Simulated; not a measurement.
**AsH$_{3}$: geometry relaxation**

System: AsH$_{3}$.
Method: RKS PBE0-D4/def2-TZVP.

Figures and captions count atoms from 1; the log counts them from 0 in places.

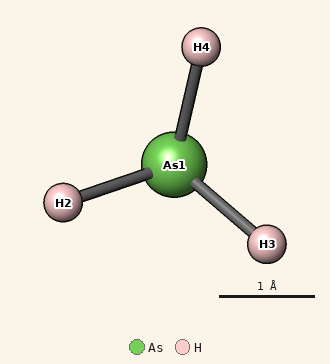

*The structure as given in the input (ball-and-stick view, seen at a tilt; atoms are numbered from 1 in the order of the input).*

Bond lengths as drawn: As–H 1.52 Å.

Results in brief

```tsv
quantity	value
outcome	converged
total energy	−60882.3711 eV
mean-field energy	−60882.3440 eV
dispersion energy	−0.0271 eV
SCF solution under orbital rotations	stable
largest force (length of the vector) at the end	0.004 eV/Å
dipole moment	0.34 D
hardware	4 threads of AMD EPYC, 31 GiB of memory available, shared host
wall time	1.6 s (CPU time 4.9 s)
peak memory	0.46 GiB
```

The input
```yaml
crystal:
  periodic: [false, false, false]
  atoms:
    - {symbol: As, position_ang: [-0.391881, 0.128868, 2.377526]}
    - {symbol: H, position_ang: [0.631243, -0.276230, 3.429449]}
    - {symbol: H, position_ang: [-0.192917, -1.167700, 1.606021]}
    - {symbol: H, position_ang: [0.665437, 0.844982, 1.549083]}
basis:
  gaussian: {orbitals: def2-TZVP}
hamiltonian: {xc: pbe0, dispersion: d4}
relax: {f_tol: 0.005, max_steps: 200}
```

Command:
```bash
dft run in.yaml --threads 4 --pin off --events-out ev --progress --plain --max-ram 9574MiB
```

The program's output
```
Functional definition: PBE0
  name "PBE0"
  cite "Adamo & Barone, J. Chem. Phys. 110, 6158 (1999) doi:10.1063/1.478522"
  cite "Perdew, Burke & Ernzerhof, Phys. Rev. Lett. 77, 3865 (1996) doi:10.1103/PhysRevLett.77.3865"
  parent pbe
  parameter a = 0.25
  parameter kappa = 0.804
  parameter beta = 0.06672455060314922
  exchange = (1 - a)*pbe_x(kappa = kappa, mu = beta*pi^2/3) + a*exact_x
  correlation = pbe_c(beta = beta)
555 factors; their error is unknown
mean field evaluation 1: about -60881.9000 eV, gradient 1.1e1 eV
mean field evaluation 2: about -60882.0536 eV, gradient 6.0e0 eV
mean field evaluation 4: about -60882.0955 eV, gradient 3.2e-1 eV
mean field evaluation 8: about -60882.3440 eV, gradient 1.4e-2 eV
mean field -60882.34396240 eV, -2237.3848730832 hartree, gradient 5.9e-6 eV, S^2 0.000000; 0 other end points of the search recorded, 0 dependent functions left out
the calculation of the forces begins
reference -60882.34398393 eV, -2237.3848738743 hartree; 18, 18 occupied and 48, 48 virtual orbitals, 555 factors
relax step   1: F+E_penalty+E_count = -60882.37104344 eV  Δ(F+E_penalty+E_count) = +0.000e0 eV  max|allowed force component| = 1.363e-2 eV/Å  Δτ_max = 0.0000 Å  (22 SCF iters, accepted)
these checks for a lower state are left out or cut short: starts, cluster_reference, orbital_swaps, neighbouring_geometries, increment
555 factors; their error is unknown
mean field evaluation 16: about -60882.0957 eV, gradient 1.2e-4 eV
mean field -60882.34396901 eV, -2237.3848733260 hartree, gradient 7.8e-6 eV, S^2 0.000000; 0 other end points of the search recorded, 0 dependent functions left out
the calculation of the forces begins
reference -60882.34399053 eV, -2237.3848741171 hartree; 18, 18 occupied and 48, 48 virtual orbitals, 555 factors
relax step   2: F+E_penalty+E_count = -60882.37105052 eV  Δ(F+E_penalty+E_count) = -7.078e-6 eV  max|allowed force component| = 2.918e-3 eV/Å  Δτ_max = 0.0015 Å  (28 SCF iters, accepted)
555 factors; their error is unknown
mean field evaluation 32: about -60882.0955 eV, gradient 3.2e-1 eV
mean field -60882.34396901 eV, -2237.3848733260 hartree, gradient 7.8e-6 eV, S^2 0.000000; 1 other end points of the search recorded, 0 dependent functions left out
the calculation of the forces begins
reference -60882.34399053 eV, -2237.3848741171 hartree; 18, 18 occupied and 48, 48 virtual orbitals, 555 factors
Total energy: -60882.37107204 eV, -2237.3858693443 hartree
Atom 0 at    -0.391772     0.129430     2.377165 Å, force     0.002918    -0.002063     0.001494 eV/Å
Atom 1 at     0.630798    -0.277076     3.428267 Å, force    -0.000964     0.002639     0.000573 eV/Å
Atom 2 at    -0.192530    -1.167968     1.607370 Å, force    -0.001004     0.001254    -0.002501 eV/Å
Atom 3 at     0.665386     0.845533     1.549277 Å, force    -0.000950    -0.001830     0.000434 eV/Å
Dipole moment:     0.063665    -0.027524    -0.015362 e Å
```

Trajectory as extended XYZ (Å, eV, eV/Å), 2 frames, from step=1 to step=2
```
4
Properties=species:S:1:pos:R:3:forces:R:3 step=1 energy=-60882.37104
As   -0.3919    0.1289    2.3775    0.0136   0.0023  -0.0003
H     0.6312   -0.2762    3.4294   -0.0077   0.0002  -0.0094
H    -0.1929   -1.1677    1.6060    0.0008   0.0005   0.0042
H     0.6654    0.8450    1.5491   -0.0068  -0.0029   0.0054
4
Properties=species:S:1:pos:R:3:forces:R:3 step=2 energy=-60882.37105
As   -0.3918    0.1294    2.3772    0.0029  -0.0021   0.0015
H     0.6308   -0.2771    3.4283   -0.0010   0.0026   0.0006
H    -0.1925   -1.1680    1.6074   -0.0010   0.0013  -0.0025
H     0.6654    0.8455    1.5493   -0.0009  -0.0018   0.0004
```
